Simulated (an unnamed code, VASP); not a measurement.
# Cross-check of Ag2O between VASP and the unnamed code, part 2 of 2

One calculation is typed for both programs; each brings its own data sets and cutoff. How far apart do they land?  The structure shown is frame 180 of VASP's trajectory.

VASP 6.6.1 and the unnamed code.

So far: Starting point; VASP: dynamics, PBE with D3(BJ).

## (3) the unnamed code: single point, PBE with D3(BJ)

Level of this step: the unnamed code beside VASP: Kohn-Sham DFT, plane waves, PBE with D3(BJ) (unnamed code).

The unnamed code runs on its default PAW (the set named soft_2) files.

The same cell, functional, mesh and smearing now go to the unnamed code, which takes its cutoff from its data sets.

File input.yaml:

```yaml
crystal:
  lattice:
    - [-4.756528, 4.756528, 4.756528]
    - [4.756528, -4.756528, 4.756528]
    - [4.756528, 4.756528, -4.756528]
  atoms:
    - { symbol: Ag, position: [0.4965830118, 0.7468377144, 0.5158475888] }
    - { symbol: Ag, position: [0.9722294287, 0.2910618628, 0.5209096635] }
    - { symbol: Ag, position: [0.0567407571, 0.8192088851, 0.0420739666] }
    - { symbol: Ag, position: [0.6033515413, 0.2588115743, 0.0282231073] }
    - { symbol: Ag, position: [0.4412203292, 0.4256644447, 0.7274345909] }
    - { symbol: Ag, position: [0.9397255729, 0.9862525775, 0.6669553927] }
    - { symbol: Ag, position: [0.9756459964, 0.4872569866, 0.2163794684] }
    - { symbol: Ag, position: [0.5417216508, 0.9581916684, 0.2953672721] }
    - { symbol: Ag, position: [0.7926318315, 0.5356716075, 0.5190421459] }
    - { symbol: Ag, position: [0.1925669312, 0.8989256449, 0.4847834387] }
    - { symbol: Ag, position: [0.225425983, 0.5065059009, 0.0517018926] }
    - { symbol: Ag, position: [0.7650479825, 0.0077017207, 0.9267621887] }
    - { symbol: Ag, position: [0.2772738855, 0.2732321769, 0.2357577838] }
    - { symbol: Ag, position: [0.6995817853, 0.7183547012, 0.1759362291] }
    - { symbol: Ag, position: [0.7218133689, 0.2723677859, 0.714746029] }
    - { symbol: Ag, position: [0.2886890396, 0.8028584085, 0.8806099743] }
    - { symbol: O, position: [0.5242611838, 0.4884728945, 0.4983790698] }
    - { symbol: O, position: [0.9640589733, 0.0078184129, 0.4218978633] }
    - { symbol: O, position: [0.9657720926, 0.5186007525, 0.9813954632] }
    - { symbol: O, position: [0.5805208127, 0.0269730358, 0.0796897443] }
    - { symbol: O, position: [0.0582437442, 0.044628561, 0.9546606264] }
    - { symbol: O, position: [0.4304124038, 0.4230855258, 0.9752425509] }
    - { symbol: O, position: [0.4708322999, 0.9780437538, 0.5067972937] }
    - { symbol: O, position: [0.0716325858, 0.5871824154, 0.5648733278] }
hamiltonian:
  xc: pbe
  pseudopotentials: { kind: paw }
  dispersion: d3bj
kpoints:
  mp_grid: { grid: [2, 2, 2] }
scf:
  occupations: { method: fermi_dirac, width: 0.0776 }
  n_extra_bands: 10
output:
  forces: true
  stress: true
  eigenvalues: true
```

Command:

```console
dft run input.yaml --threads 4 --pin off --max-ram 18432MiB --backend cpu --events-out ev --progress --plain --runs-dir out
```

Numbers of over 12 decimals in the logs are rounded to 6 here.

Log:

```text
scf.n_extra_bands = 10 over 176 filled bands (N_el = 352.0): the run solves 186 bands
Engine: dft, aarch64-unknown-linux-gnu
Pseudopotentials: kind: paw
Pseudopotential: Ag, paw, valence charge 19, recommended cutoff 420 eV (normal), Ag.paw
Pseudopotential: O, paw, valence charge 6, recommended cutoff 420 eV (normal), O.paw
Functional definition: PBE
  parameter kappa = 0.804
  parameter beta = 0.066725
  exchange = pbe_x(kappa = kappa, mu = beta*pi^2/3)
  correlation = pbe_c(beta = beta)
Crystal: 24 atoms, lattice volume = 430.457 Å³
Basis set: ecut = 420 eV, 8391 PW (Γ), exchange–correlation on 120×120×120 points (8 copies of the dense FFT grid, shifted against one another)
Bands: 186, of which v1, the nominal top of the filled ones, is band 176 counted from 1 (175 counted from 0)
Symmetry: 1 space group operations
Space group: P1 (ITA 1), of the structure as read, at distance tolerance 7.6e-5 Å
k-points: 8
Non-local potential: Ag, projectors of the file, l = 0: 3, l = 1: 2, l = 2: 2, l = 3: 1
Non-local potential: O, projectors of the file, l = 0: 2, l = 1: 2, l = 2: 1
PAW form: soft (Blöchl's): semilocal exchange-correlation on the pseudo side does not see the compensation charge
PAW one-centre angular grid: Ag, 590 points (default); XC on 64 Gauss nodes
PAW one-centre angular grid: O, 110 points (default); XC on 64 Gauss nodes
Initial density: superposition of atomic densities (neutral atoms: chi_scale 0, normalization atom), corrected by the library's trained network
Initial wavefunctions: pseudopotential atomic-orbital guess
Functional: x = pbe(κ = 0.804, μ = 0.219515), c = pbe(β = 0.066725)
SCF iter   1: F=—  HF=-125974.934924 eV  |F-HF|=—  |Δ(HF+E_count)|=         —  Δρ=3.84e-3  dr2=3.79e-2  ethr=1.77e-3  ⟨swp⟩=4.0  Hψ=4530  notcnv=0
preconditioner: auto → LDOS  [insulator: Δε(μ)=0.725 eV  Ē_g=6.485 eV  σ=0.078 eV  W_gap=0.69  n_scr=134 (ndim 8)  ℏωp=26.8 eV  f_vac=0.079  D(μ)=2.79/eV (n_scr^D=12)  ε∞_Penn≈18.1  β→1.0]
SCF iter   2: F=—  HF=-125974.953525 eV  |F-HF|=—  |Δ(HF+E_count)|=   1.86e-2  Δρ=2.33e-3  dr2=3.25e-2  ethr=1.08e-5  ⟨swp⟩=2.0  Hψ=3081  notcnv=0
SCF iter   3: F=—  HF=-125974.946256 eV  |F-HF|=—  |Δ(HF+E_count)|=   7.27e-3  Δρ=6.47e-4  dr2=2.83e-3  ethr=9.23e-6  ⟨swp⟩=2.0  Hψ=2361  notcnv=0
SCF iter   4: F=—  HF=-125974.945601 eV  |F-HF|=—  |Δ(HF+E_count)|=   6.56e-4  Δρ=1.41e-4  dr2=6.29e-5  ethr=8.03e-7  ⟨swp⟩=2.0  Hψ=2354  notcnv=0
SCF iter   5: F=—  HF=-125974.945418 eV  |F-HF|=—  |Δ(HF+E_count)|=   1.83e-4  Δρ=4.41e-5  dr2=9.26e-6  ethr=1.79e-8  ⟨swp⟩=2.0  Hψ=2880  notcnv=0
SCF iter   6: F=—  HF=-125974.945418 eV  |F-HF|=—  |Δ(HF+E_count)|=   2.13e-7  Δρ=1.30e-5  dr2=6.19e-7  ethr=2.63e-9  ⟨swp⟩=2.0  Hψ=2752  notcnv=0
SCF iter   7: F=-125974.945418 eV  HF=-125974.945418 eV  |F-HF|=3.11e-8  |Δ(HF+E_count)|=   1.65e-7  Δρ=3.71e-6  dr2=3.35e-8  ethr=2.84e-11  ⟨swp⟩=6.6  Hψ=5538  notcnv=0
SCF 1 converged in 7 iterations: F = -125974.945418 eV  dr2 = 3.35e-8
  greatest PAW one-centre occupation: 1.000 electrons in one spin orbital (limit 2), on the Ag atom at site 8 (counted from 0), in its partial waves of l = 0
SCF converged after 7 iterations
Free energy (F): -125974.945418 eV
Harris-Foulkes:  -125974.945418 eV  (|F-HF|=3.11e-8)
Internal energy: -125974.876996 eV  (E = F + TS)
E sigma→0 (E₀):  -125974.911207 eV
Entropy (-TS):   -0.068422 eV (-2.851 meV/atom)
Fermi energy:    10.300085 eV
--- Per-component energies (eV) ---
  E_band       = -5448.714112
  E_kinetic    = 9812.039603
  E_local      = -48306.775736  (includes V_loc(G=0)·N_el)
  E_nonlocal   = 1692.525427
  E_hartree    = 21358.649812
  E_xc         = -3522.924867
  E_vxc        = -4476.739809  (∫ρ·V_xc dr)
  E_paw        = -63708.021354  (= ΣΔE_a)
  E_vpaw       = -6887.074631  (= ΣTr[D̂ρ^β])
  E_aug_tail   = 0.024018  (compensation charges beyond the density's cutoff)
  E_ewald      = -43292.845831
  E_disp       = -7.548068  (pairwise vdW)
  E_smearing   = -0.068422  (= −TS)
  E_closure    = -0.000000  (closes the sum)
  Σ components = -125974.945418   (vs F -125974.945418, Δ=0.00e0)
--- Forces (eV/Å), atoms counted from 1 ---
  atom   1  Ag    -1.22239485     0.96097865    -0.91110732
  atom   2  Ag    -0.55443831     0.24931485     0.20124998
  atom   3  Ag     0.41162577    -0.51323166    -0.29075948
  atom   4  Ag     0.87349705    -2.00463811    -0.73464780
  atom   5  Ag    -0.40932938    -0.44945779     0.80464791
  atom   6  Ag    -0.52973251    -0.45554115     0.74515556
  atom   7  Ag     1.36682064     2.25618300    -0.21194009
  atom   8  Ag    -0.68140738    -0.90850488     1.12372843
  atom   9  Ag     0.06153693     0.04434384     0.11455557
  atom  10  Ag     0.88417471    -0.87543120    -0.30775087
  atom  11  Ag    -1.11715002     0.61124250     0.97940984
  atom  12  Ag     0.34638463     0.62812859    -0.14883209
  atom  13  Ag    -0.33178502    -0.23956390    -0.07304520
  atom  14  Ag    -0.06072033     0.37949656    -0.02497034
  atom  15  Ag    -0.11892630     0.10776300    -0.37944749
  atom  16  Ag    -1.19621170    -0.69785984     0.10308411
  atom  17  O      1.46576865     0.16497528    -0.56994403
  atom  18  O     -0.43700761    -0.01036306    -0.59681169
  atom  19  O      0.19810926    -1.13771179     0.70384602
  atom  20  O     -0.60826601     1.00790189     0.20818943
  atom  21  O      0.42040448     0.45114053    -1.04640616
  atom  22  O      0.21659294     0.47729877     0.38546690
  atom  23  O      1.36841487     0.25013801    -0.19308213
  atom  24  O     -0.34595572    -0.29662228     0.11945385
  max |Σ_I F_I| component: 4.29e-5 eV/Å
--- Stress (GPa, compression-positive) ---
       -1.756392       0.327740      -0.539147
        0.327740      -0.930740       0.801994
       -0.539148       0.801994      -0.874112
  P = ⅓ Tr σ = -1.1871 GPa (-11.871 kbar)
--- Band table (eV; the first three rows and the last of 8) ---
  k-point 0: bands = [... 172 lower, 9.8723, 9.9478, 10.0678, 10.0996, 10.2321, 11.8944, 12.0709, 12.1843, ... 6 higher]
  k-point 1: bands = [... 172 lower, 9.8476, 9.9365, 9.9713, 10.0880, 11.0171, 11.2740, 12.2836, 12.4138, ... 6 higher]
  k-point 2: bands = [... 172 lower, 9.7878, 9.8216, 9.9393, 10.1138, 11.0882, 11.2485, 12.1419, 12.3453, ... 6 higher]
  k-point 7: bands = [... 172 lower, 9.8337, 9.8827, 9.9670, 10.0812, 11.5190, 11.7270, 11.8994, 12.0015, ... 6 higher]
```

The job ended after 10 s (4 threads of Arm Neoverse V1, shared host; peak memory 1.9 GiB; 40 s of CPU time).

The run ends at a pressure of -1.19 GPa, with forces up to 2.6 eV/Å.

## (4) Differences

Known differences besides the PAW data sets themselves: the data sets hold 352 valence electrons in the unnamed code (default PAW (the set named soft_2) files) and 224 in VASP; the cutoff is 420 eV in the unnamed code and 340 eV in VASP (PREC = Normal, projectors in real space); VASP leaves aspherical gradient terms in its spheres out (LASPH is not set), the unnamed code keeps them. Total energies have different zeros and are not compared.

Forces on 10 of the 24 atoms, picked by the larger force of the two programs (eV/Å; atoms numbered as in POSCAR):

| atom | unnamed code x, y, z | VASP x, y, z |
| --- | --- | --- |
| Ag1 | -1.222, 0.961, -0.911 | -1.220, 0.961, -0.914 |
| Ag4 | 0.873, -2.005, -0.735 | 0.877, -1.995, -0.735 |
| Ag7 | 1.367, 2.256, -0.212 | 1.377, 2.235, -0.206 |
| Ag8 | -0.681, -0.909, 1.124 | -0.682, -0.909, 1.136 |
| Ag10 | 0.884, -0.875, -0.308 | 0.884, -0.871, -0.305 |
| Ag11 | -1.117, 0.611, 0.979 | -1.117, 0.609, 0.969 |
| Ag16 | -1.196, -0.698, 0.103 | -1.203, -0.702, 0.105 |
| O17 | 1.466, 0.165, -0.570 | 1.461, 0.158, -0.573 |
| O19 | 0.198, -1.138, 0.704 | 0.204, -1.133, 0.709 |
| O23 | 1.368, 0.250, -0.193 | 1.370, 0.250, -0.191 |

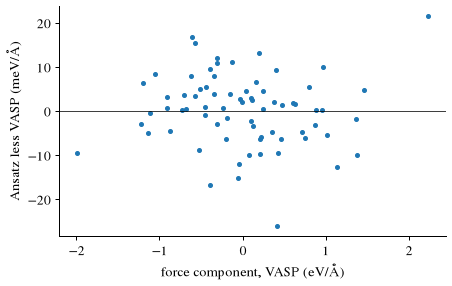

Difference of the force components against their size.

The forces differ by 8.1 meV/Å r.m.s., which is 1.1 % of the r.m.s. force of 0.73 eV/Å (both taken over all components).

## (5) Summary of results

```yaml
r_m_s_force_difference_single_point_pbe_with_d3_bj: 1.1 % of the r.m.s. force
```

In words: The r.m.s. force difference is 1.1 % of the r.m.s. force (single point, PBE with D3(BJ)), within the 3 % picked in this series as the mark of a large difference. How closely two codes agree says nothing of how well the functional describes the real material.

[Lines on the potential files, build, host, timing and source positions are cut from VASP's logs without a mark.]

[Logs are printed without paths, hosts, clocks, repeated set-up lines and the standing remarks that a program may print on its own settings, such as how far it seeks lower states.]

[Hosts, paths, dates, database ids (printed as entryN), source tags and the programs' standing remarks are cut or masked in the printed files.]
